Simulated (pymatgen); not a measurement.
# Which form of Li₂Ti₃O₇?

Li₂Ti₃O₇ is shown here in two structures: monoclinic P2₁/m with a = 7.530 Å, b = 3.736 Å, c = 9.356 Å and β = 97.5°, and monoclinic C2/c with a = 10.288 Å, b = 4.939 Å, c = 10.571 Å and β = 91.9°; both cells were computed by DFT. Both are simulations from the crystal structure: Cu Kα radiation (1.5418 Å), from 5° to 45°, kinematic theory, the atoms at rest. Lines under 1 % of the strongest are left out.

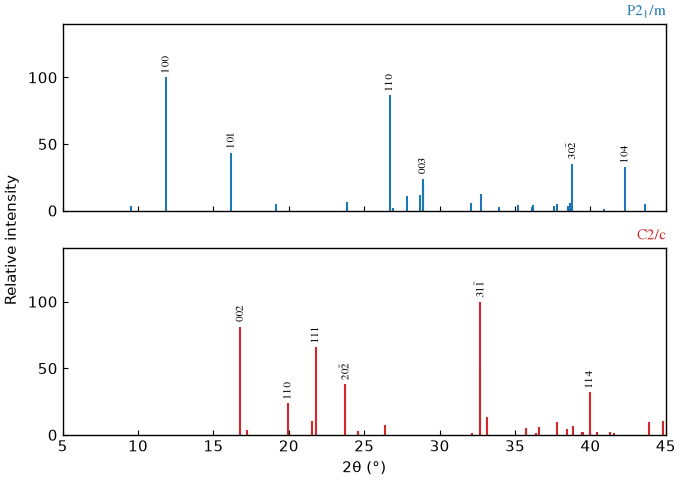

A line at 11.85° (100 %) points to P2₁/m: C2/c has none within 0.6° of it. A line at 16.78° (81 %) points to C2/c: P2₁/m has none within 0.6° of it. The P2₁/m form takes 10.9 Å³ an atom, the C2/c form 11.2 Å³. The simulation doesn't tell which of the two is stable.

What the underlying runs cost (pymatgen, X-ray powder pattern, Li2Ti3O7): 2 runs, 2.1 s each, on 1 thread of Arm Neoverse N1, shared host.
